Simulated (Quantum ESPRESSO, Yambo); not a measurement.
# BP (P6_3mc): Bethe-Salpeter spectra with Yambo, part 3 of 4

Aim: follow the lowest exciton of BP (P6_3mc) as the mesh is refined.

Quantum ESPRESSO 7.5 and Yambo 5.3.0; LDA and many-body steps on it, plane waves. Known limits of the many-body steps: not at the basis limit; coarse k mesh; bindings not settled in the k mesh.

So far. Step 9 (Beyond Tamm-Dancoff): The lowest state lies at 3.341 eV, 0.214 eV under the direct gap. Step 10 (Finite momentum (q 2)): The lowest state lies at 3.603 eV.

## 11. Finite momentum (q 3)

Level of this step: Bethe-Salpeter equation on LDA with a scissors shift, plane waves, norm-conserving pseudopotentials (Yambo).

File bse9.in:

```
optics
bss
bse
em1s
dipoles
rim_cut
RandQpts= 1000000
RandGvec= 1 RL
Chimod= "HARTREE"
BSKmod= "SEX"
BSEmod= "resonant"
BSSmod= "d"
BSENGexx= 30 Ry
BSENGBlk= 6 Ry
% BSEQptR
 3 | 3 |
%
% BSEBands
 5 | 13 |
%
% BEnRange
 0 | 7 | eV
%
% BDmRange
 0.1 | 0.1 | eV
%
BEnSteps= 141
% BLongDir
 1 | 0 | 0 |
%
% BndsRnXs
 1 | 39 |
%
NGsBlkXs= 6 Ry
% LongDrXs
 1 | 1 | 1 |
%
% KfnQP_E
 0.825 | 1.0 | 1.0 |
%
WRbsWF
```

On the command line:

```sh
$ OMP_NUM_THREADS=1 mpirun -n 4 yambo -F bse9.in -J bse9,bse3_W -C bse9 > bse9.log
```

The program printed:

```text
 Yambo, version 5.3.0

 [02] CORE Variables Setup
 =========================

  [... cell, symmetries and grids as in the set-up ...]

  [02.05] Energies & Occupations
  ==============================

  [X] === General ===
  [X] Electronic Temperature                        :  0.000000  0.000000 [eV K]
  [X] Bosonic    Temperature                        :  0.000000  0.000000 [eV K]
  [X] Finite Temperature mode                       : no
  [X] El. density                                   :  0.34356E+24 [cm-3]
[...]
[06] Dipoles
 ============

  [06.01] Setup: observables and procedures
  =========================================

  [WARNING] [r,Vnl^pseudo] included in position and velocity dipoles.

  [WARNING] In case H contains other non local terms, these are neglected

 [07] Static Dielectric Matrix
 =============================

    [08.01.05.02] Main kernel loop
    ==============================

    [08.01.05.03] Wave-Function Phases
    ==================================

    [BSE] WF phases found       :  76.19599 [o/o]

   [08.01.06] BSE solver(s) @q3
   ============================

   [08.01.07] Diago Solver @q3
   ===========================

 [11] Game Over & Game summary
```

This step gave:

| Property | Result |
| --- | --- |
| transitions in the window | 2880 |
| lowest state | 4.079 eV |
| first strong exciton (over a fiftieth of the strongest listed) | 4.281 eV |

The lowest state lies at 4.079 eV.

The program warns that the window of bands cuts a degenerate level, which breaks the symmetry of states and spectrum.

## 12. RPA with local fields (no direct term)

File bse10.in:

```
optics
bss
bse
em1s
dipoles
rim_cut
RandQpts= 1000000
RandGvec= 1 RL
Chimod= "HARTREE"
BSKmod= "HARTREE"
BSEmod= "resonant"
BSSmod= "h"
BSENGexx= 30 Ry
BSENGBlk= 6 Ry
% BSEQptR
 1 | 1 |
%
% BSEBands
 3 | 14 |
%
% BEnRange
 0 | 9 | eV
%
% BDmRange
 0.1 | 0.1 | eV
%
BEnSteps= 181
% BLongDir
 1 | 0 | 0 |
%
% BndsRnXs
 1 | 39 |
%
NGsBlkXs= 6 Ry
% LongDrXs
 1 | 1 | 1 |
%
% KfnQP_E
 0.825 | 1.0 | 1.0 |
%
BSHayTrs= -0.02
```

On the command line:

```sh
$ OMP_NUM_THREADS=1 mpirun -n 4 yambo -F bse10.in -J bse10,bse3_W -C bse10 > bse10.log
```

The program printed:

```text
 Yambo, version 5.3.0

 [02] CORE Variables Setup
 =========================

  [... cell, symmetries and grids as in the set-up ...]

  [02.05] Energies & Occupations
  ==============================

  [X] === General ===
  [X] Electronic Temperature                        :  0.000000  0.000000 [eV K]
  [X] Bosonic    Temperature                        :  0.000000  0.000000 [eV K]
  [X] Finite Temperature mode                       : no
  [X] El. density                                   :  0.34356E+24 [cm-3]
[...]
[08.02] BSE solver(s) @q1
  =========================

  [08.03] Haydock Solver in the optics basis @q1 using the hermitian scheme
  =========================================================================

  Accuracy (requested)      : -0.020000 [o/o]

  [WARNING] [EPS_extend] Possible inaccuracy in the EPS prolungation

  [WARNING] [EPS_extend] Possible inaccuracy in the EPS prolungation

  [WARNING] [EPS_extend] Possible inaccuracy in the EPS prolungation

[...]
[WARNING] [EPS_extend] Possible inaccuracy in the EPS prolungation

  [WARNING] [EPS_extend] Possible inaccuracy in the EPS prolungation
  Iterations                :  116

 [11] Game Over & Game summary
```

Numbers from this step:

```yaml
transitions_in_the_window: 5184
direct_gap_of_the_transition_levels: 3.555 eV
```

Field along x; broadening 0.1 eV; transition window only. Limits: finite bands, cutoff and mesh. The ε₂ by photon energy; read off at these points:

```
photon energy (eV)     BSE  no electron-hole interaction
              0.00  0.0551                        0.0600
              0.50  0.0645                        0.0707
              1.00  0.0768                        0.0846
              1.50  0.0931                         0.103
              2.00   0.116                         0.129
              2.50   0.149                         0.168
              3.00   0.202                         0.229
              3.50   0.310                         0.359
              4.00    1.44                          1.70
              4.50   0.970                          1.11
              5.00    4.37                          5.05
              5.50    4.70                          6.75
              6.00    43.0                          59.0
              6.10    49.9                          55.8
              6.50    42.8                          39.8
              7.00    20.1                          16.6
              7.50    8.18                          7.83
              8.00    5.54                          5.49
              8.50    6.03                          8.18
              8.75    8.91                          7.03
              9.00    4.40                          3.83
```

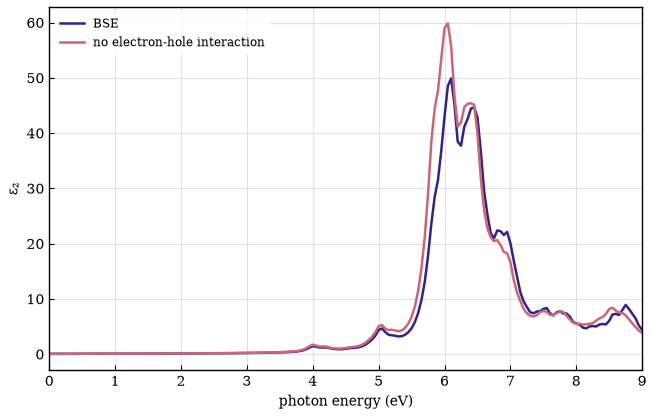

ε₂, plotted against photon energy.

## 13. Bands beyond the database

File bse11.in:

```
optics
bss
bse
em1s
dipoles
rim_cut
RandQpts= 1000000
RandGvec= 1 RL
Chimod= "HARTREE"
BSKmod= "SEX"
BSEmod= "resonant"
BSSmod= "d"
BSENGexx= 30 Ry
BSENGBlk= 6 Ry
% BSEQptR
 1 | 1 |
%
% BSEBands
 8 | 96 |
%
% BEnRange
 0 | 7 | eV
%
% BDmRange
 0.1 | 0.1 | eV
%
BEnSteps= 141
% BLongDir
 1 | 0 | 0 |
%
% BndsRnXs
 1 | 39 |
%
NGsBlkXs= 6 Ry
% LongDrXs
 1 | 1 | 1 |
%
% KfnQP_E
 0.825 | 1.0 | 1.0 |
%
WRbsWF
```

On the command line:

```sh
$ OMP_NUM_THREADS=1 mpirun -n 4 yambo -F bse11.in -J bse11,bse3_W -C bse11 > bse11.log
```

The program printed:

```text
 Yambo, version 5.3.0

 [02] CORE Variables Setup
 =========================

  [... cell, symmetries and grids as in the set-up ...]

  [02.05] Energies & Occupations
  ==============================

  [X] === General ===
  [X] Electronic Temperature                        :  0.000000  0.000000 [eV K]
  [X] Bosonic    Temperature                        :  0.000000  0.000000 [eV K]
  [X] Finite Temperature mode                       : no
  [X] El. density                                   :  0.34356E+24 [cm-3]
  [X] Fermi Level                                   :  9.373472 [eV]

  [X] === Gaps and Widths ===
  [X] Conduction Band Min                           :  0.924998 [eV]
  [X] Valence Band Max                              :  0.000000 [eV]
  [X] Filled Bands                                  :   8
  [X] Empty Bands                                   :    9   76
  [X] Direct Gap                                    :  2.729510 [eV]
  [X] Direct Gap localized at k                     :  1
  [X] Indirect Gap                                  :  0.924998 [eV]
  [X] Indirect Gap between kpts                     :   1  19
  [X] Last valence band width                       :  4.813352 [eV]
  [X] 1st conduction band width                     :  2.849496 [eV]

 [03] Transferred momenta grid and indexing
 ==========================================

 IBZ Q-points                                      :  24
 BZ  Q-points                                      :  144

 K/Q-points units:
 rlu = crystal or reduced units; cc = cartesian coordinates; iku = interal k-units

 Q [ 1]         [rlu]:  0.000000  0.000000  0.000000
 Q [ 2]         [rlu]:  0.000000  0.000000  0.250000
 Q [ 3]         [rlu]:  0.000000  0.000000 -0.500000
[...]
[K+QP] Empty Bands                                :    9   76
  [K+QP] Direct Gap                                 :  3.554510 [eV]
  [K+QP] Direct Gap localized at k                  :  1
  [K+QP] Indirect Gap                               :  2.574998 [eV]
  [K+QP] Indirect Gap between kpts                  :   1  19
  [K+QP] Last valence band width                    :  4.813352 [eV]
  [K+QP] 1st conduction band width                  :  2.849496 [eV]

  [coarse-grid] Minimum Bare Gap        [ev]:  0.924998
  [coarse-grid] Minimum Gap Correction  [ev]:  1.650000

  Eqp @ K [ 1]
   -15.7450     -12.5032     -9.35030     -2.10744     -2.10744    -0.436521    -0.559862E-8   0.00000
    3.55451   3.55451   3.99957   4.03436   6.56680   6.56680   8.57665  10.09613
  Eqp @ K [ 2]
  -15.46945 -13.42827  -7.92082  -2.26487  -1.89007  -1.89007  -0.46930  -0.46930
[...]
Eqp @ K [ 3]
[...]
Eqp @ K [ 8]
[...]
Eqp @ K [ 9]
[...]
[... 5 further rows ...]
    3.21748   4.81215   5.09794   7.07302   8.26450   9.53910  10.90047  12.03666
    4.35970   5.53151   5.65318   7.26614   7.58586  10.01180  10.83858  11.93498

 [06] Dipoles
 ============

  [06.01] Setup: observables and procedures
  =========================================

  [WARNING] [r,Vnl^pseudo] included in position and velocity dipoles.

  [WARNING] In case H contains other non local terms, these are neglected

 [07] Static Dielectric Matrix
 =============================

 [RD./bse3_W//ndb.em1s]----------------------------------------------------------
  Brillouin Zone Q/K grids (IBZ/BZ)                :   24  144   24  144
  RL vectors                                       :   3887 [WF]
  Coulomb cutoff potential                         : none
  Electronic Temperature                           :  0.000000 [K]
  Bosonic    Temperature                           :  0.000000 [K]
  Static diel. fun.  energies                      : Slater exchange(X)+Perdew & Wang(C)

[ERROR] STOP signal received while in[08.01.03] Loading Dipoles @q1
[ERROR] [DIP] Header not correct or missing while reading dipoles
```

The run stopped with an error.

The program's words: [ERROR] STOP signal received while in[08.01.03] Loading Dipoles @q1 [ERROR] [DIP] Header not correct or missing while reading dipoles

The fault put into this input: bands beyond the database.

## 14. Empty states on the mesh, 9×9×4 mesh, 25 bands

This step: Quantum ESPRESSO 7.5; DFT, LDA, plane waves, norm-conserving pseudopotentials.

File pw.in:

```
&control
  calculation = 'nscf'
  prefix = 'x'
  outdir = 'o'
  pseudo_dir = 'pseudo'
/
&system
  ibrav = 0
  nat = 4
  ntyp = 2
  ecutwfc = 68.0
  nbnd = 25
  force_symmorphic = .true.
/
&electrons
  conv_thr = 1e-9
  electron_maxstep = 80
  diago_full_acc = .true.
  diago_thr_init = 5e-6
/
ATOMIC_SPECIES
  B 10.81 B.upf
  P 30.974 P.upf
CELL_PARAMETERS angstrom
  3.1883156361 0.0000000000 0.0000000000
  -1.5941578181 2.7611623362 0.0000000000
  0.0000000000 0.0000000000 5.2900735300
ATOMIC_POSITIONS crystal
  B 0.6666666667 0.3333333333 0.5004073400
  B 0.3333333333 0.6666666667 0.0004073400
  P 0.6666666667 0.3333333333 0.8745926600
  P 0.3333333333 0.6666666667 0.3745926600
K_POINTS automatic
  9 9 4 0 0 0
```

On the command line:

```sh
$ OMP_NUM_THREADS=1 mpirun -n 4 pw.x -nk 4 -in pw.in > pw.out
```

The program printed:

```text
[banner, memory and clock lines left out]
Program PWSCF v.7.5 starts

     Atomic positions and unit cell read from directory:
     o/x.save/

     Message from routine setup:
     using ibrav=0 with symmetry is DISCOURAGED, use correct ibrav instead

     G-vector sticks info

     bravais-lattice index     =            0
     lattice parameter (alat)  =       6.0250  a.u.
     unit-cell volume          =     314.2762 (a.u.)^3
     number of atoms/cell      =            4
     number of atomic types    =            2
     number of electrons       =        16.00
[...]
18.6446  19.5081  21.0861  21.7877  22.1258  22.1258  23.8980  26.0730
    26.8682

          k = 0.0000 0.0000 0.1507 (  2954 PWs)   bands (ev):

[...]
25.1379

          k = 0.0000 0.0000-0.3013 (  2966 PWs)   bands (ev):

[...]
13.0400  13.0401  13.5058  13.5058  13.5058  13.5058  19.3955  19.3955
    20.7206  20.7206  21.5569  21.5569  21.5569  21.5569  26.1503  26.1530
    26.2113

          k = 0.0000 0.1283 0.0000 (  2965 PWs)   bands (ev):

     [... further k-points ...]

     highest occupied, lowest unoccupied level (ev):     9.3735   10.2985

     XML data file, pseudopotentials, collected wavefunctions
```

Wall time 6.2 s (4 MPI ranks); peak memory 0.19 GiB; 24 s of CPU time.

Numbers from this step:

| Property | Result |
| --- | --- |
| gap | 0.9250 eV |
| k of the valence top | 0, 0, 0 |
| k of the conduction bottom | 0.3333, 0.3333, 0 |
| least direct gap | 2.730 eV |
| k points computed | 43 |
| lowest point of the top converged band, above the valence top | 15.76 eV |

On this mesh the gap is 0.925 eV.

## 15. Conversion and set-up

This step: Yambo 5.3.0; conversion and set-up on LDA, plane waves, norm-conserving pseudopotentials.

On the command line:

```sh
$ (cd o/x.save; p2y > p2y.log; mv SAVE ../..); yambo > setup.log
```

The program printed:

```text
 Yambo, version 5.3.0

 [02] CORE Variables Setup
 =========================

  [02.01] Unit cells
  ==================

  Cell kind             :  HCP
  Atoms in the cell     :  B  P
  number of B  atoms    :  2
  number of P  atoms    :  2

  List of atomic masses
  Mass of B     :  10.81000
  Mass of P     :  30.97400

  List of atomic coordinates    : [cc]
  B1       :  3.012522  1.739280  5.002467  order 1
  B2       : -0.36424E-09   3.4786      0.40721E-02  order 2
  P1       :  3.012522  1.739280  8.743119  order 3
[...]
rlu = crystal or reduced units; cc = cartesian coordinates; iku = interal k-units

 Q [ 1]         [rlu]:  0.000000  0.000000  0.000000
 Q [ 2]         [rlu]:  0.000000  0.000000  0.250000
 Q [ 3]         [rlu]:  0.000000  0.000000 -0.500000
[...]
Q [ 8]         [rlu]: -0.28403E-16  0.22222      0.25000
 Q [ 9]         [rlu]: -0.28403E-16  0.22222     -0.50000
 Q [10]         [rlu]: -0.42605E-16  0.33333       0.0000
     [... 31 further rows ...]
 Q [42]         [rlu]: -0.111111 -0.333333  0.250000
 Q [43]         [rlu]: -0.222222 -0.333333  0.250000

  [03.01] X indexes
  =================

   [03.01.01] Sigma indexes
   ========================

 [06] Game Over & Game summary
```

## 16. k mesh (9×9×4)

This step: Bethe-Salpeter equation on LDA with a scissors shift, plane waves, norm-conserving pseudopotentials.

File bse13.in:

```
optics
bss
bse
em1s
dipoles
rim_cut
RandQpts= 1000000
RandGvec= 1 RL
Chimod= "HARTREE"
BSKmod= "SEX"
BSEmod= "resonant"
BSSmod= "h"
BSENGexx= 30 Ry
BSENGBlk= 4 Ry
% BSEQptR
 1 | 1 |
%
% BSEBands
 4 | 13 |
%
% BEnRange
 0 | 7 | eV
%
% BDmRange
 0.1 | 0.1 | eV
%
BEnSteps= 141
% BLongDir
 1 | 0 | 0 |
%
% BndsRnXs
 1 | 25 |
%
NGsBlkXs= 4 Ry
% LongDrXs
 1 | 1 | 1 |
%
% KfnQP_E
 0.825 | 1.0 | 1.0 |
%
BSHayTrs= -0.02
```

On the command line:

```sh
$ OMP_NUM_THREADS=1 mpirun -n 4 yambo -F bse13.in -J bse13 -C bse13 > bse13.log
```

The program printed:

```text
 Yambo, version 5.3.0

 [02] CORE Variables Setup
 =========================

  [... cell, symmetries and grids as in the set-up ...]

  [02.05] Energies & Occupations
  ==============================

  [X] === General ===
  [X] Electronic Temperature                        :  0.000000  0.000000 [eV K]
  [X] Bosonic    Temperature                        :  0.000000  0.000000 [eV K]
  [X] Finite Temperature mode                       : no
  [X] El. density                                   :  0.34356E+24 [cm-3]
[...]
============================

   [08.01.07] Haydock Solver in the optics basis @q1 using the hermitian scheme
   ============================================================================

   Accuracy (requested)      : -0.020000 [o/o]

   [WARNING] [EPS_extend] Possible inaccuracy in the EPS prolungation

   [WARNING] [EPS_extend] Possible inaccuracy in the EPS prolungation

   [WARNING] [EPS_extend] Possible inaccuracy in the EPS prolungation

[...]
[WARNING] [EPS_extend] Possible inaccuracy in the EPS prolungation

   [WARNING] [EPS_extend] Possible inaccuracy in the EPS prolungation
   Iterations                :   94

 [11] Game Over & Game summary
```

Numbers from this step:

| Property | Result |
| --- | --- |
| transitions in the window | 8100 |
| direct gap of the transition levels | 3.555 eV |

The window of bands is narrower than in the first exciton run, so this row is not like for like with it.

The program warns that the window of bands cuts a degenerate level, which breaks the symmetry of states and spectrum.

## 17. Empty states on the mesh, 12×12×6 mesh, 25 bands

This step: Quantum ESPRESSO 7.5; DFT, LDA, plane waves, norm-conserving pseudopotentials.

Edit pw.in of step 14 so:

```diff
@@ -33,2 +33,2 @@
 K_POINTS automatic
-  9 9 4 0 0 0
+  12 12 6 0 0 0
```

On the command line:

```sh
$ OMP_NUM_THREADS=1 mpirun -n 4 pw.x -nk 4 -in pw.in > pw.out
```

The program printed:

```text
[banner, memory and clock lines left out]
Program PWSCF v.7.5 starts

     Atomic positions and unit cell read from directory:
     o/x.save/

     Message from routine setup:
     using ibrav=0 with symmetry is DISCOURAGED, use correct ibrav instead

     G-vector sticks info

     bravais-lattice index     =            0
     lattice parameter (alat)  =       6.0250  a.u.
     unit-cell volume          =     314.2762 (a.u.)^3
     number of atoms/cell      =            4
     number of atomic types    =            2
     number of electrons       =        16.00
[...]
4        P      tau(   4) = (  -0.0000000   0.5773503   0.6215265  )

     number of k points=   100

     Number of k-points >= 100: set verbosity='high' to print them.

     Dense  grid:    23789 G-vectors     FFT dimensions: (  32,  32,  54)

     The potential is recalculated from file :
     o/x.save/charge-density

     Starting wfcs are   16 randomized atomic wfcs +    9 random wfcs

     Band Structure Calculation

     End of band structure calculation

     Number of k-points >= 100: set verbosity='high' to print the bands.

     highest occupied, lowest unoccupied level (ev):     9.3735   10.2985

     XML data file, pseudopotentials, collected wavefunctions
```

The job ended after 13 s (4 MPI ranks; peak memory 0.2 GiB; 51 s of CPU time).

This step gave:

```yaml
gap: 0.9250 eV
k_of_the_valence_top: 0, 0, 0
k_of_the_conduction_bottom: 0.3333, 0.3333, 0
least_direct_gap: 2.730 eV
k_points_computed: 100
lowest_point_of_the_top_converged_band_above_the_valence_top: 15.46 eV
```

On this mesh the gap is 0.925 eV.

## 18. Conversion and set-up

This step: Yambo 5.3.0; conversion and set-up on LDA, plane waves, norm-conserving pseudopotentials.

On the command line:

```sh
$ (cd o/x.save; p2y > p2y.log; mv SAVE ../..); yambo > setup.log
```

The program printed:

```text
 Yambo, version 5.3.0

 [02] CORE Variables Setup
 =========================

  [02.01] Unit cells
  ==================

  Cell kind             :  HCP
  Atoms in the cell     :  B  P
  number of B  atoms    :  2
  number of P  atoms    :  2

  List of atomic masses
  Mass of B     :  10.81000
  Mass of P     :  30.97400

  List of atomic coordinates    : [cc]
  B1       :  3.012522  1.739280  5.002467  order 1
  B2       : -0.36424E-09   3.4786      0.40721E-02  order 2
  P1       :  3.012522  1.739280  8.743119  order 3
[...]
BZ  Q-points                                      :   864

 K/Q-points units:
 rlu = crystal or reduced units; cc = cartesian coordinates; iku = interal k-units

 Q [  1]        [rlu]:  0.000000  0.000000  0.000000
 Q [  2]        [rlu]:  0.000000  0.000000  0.166667
 Q [  3]        [rlu]:  0.000000  0.000000  0.333333
[...]
[... 38 further rows ...]
 Q [ 49]        [rlu]:  0.166667  0.166667  0.000000
 Q [ 50]        [rlu]:  0.166667  0.166667  0.166667

 Remaining 50 points informations can be written running with -fatlog

  [03.01] X indexes
  =================

   [03.01.01] Sigma indexes
   ========================

 [06] Game Over & Game summary
```

[end of part 3 of 4]

[Paths, hosts, dates, memory and timing lines, banners, echoed tables and standing remarks are left out of the program output.]

[Logs are printed without paths, hosts, clocks, repeated set-up lines and the standing remarks that a program may print on its own settings, such as how far it seeks lower states.]

[Runs of the session that timed out or met a known fault of the program may be left out.]

[Hosts, paths, dates, database ids (printed as entryN), source tags and the programs' standing remarks are cut or masked in the printed files.]
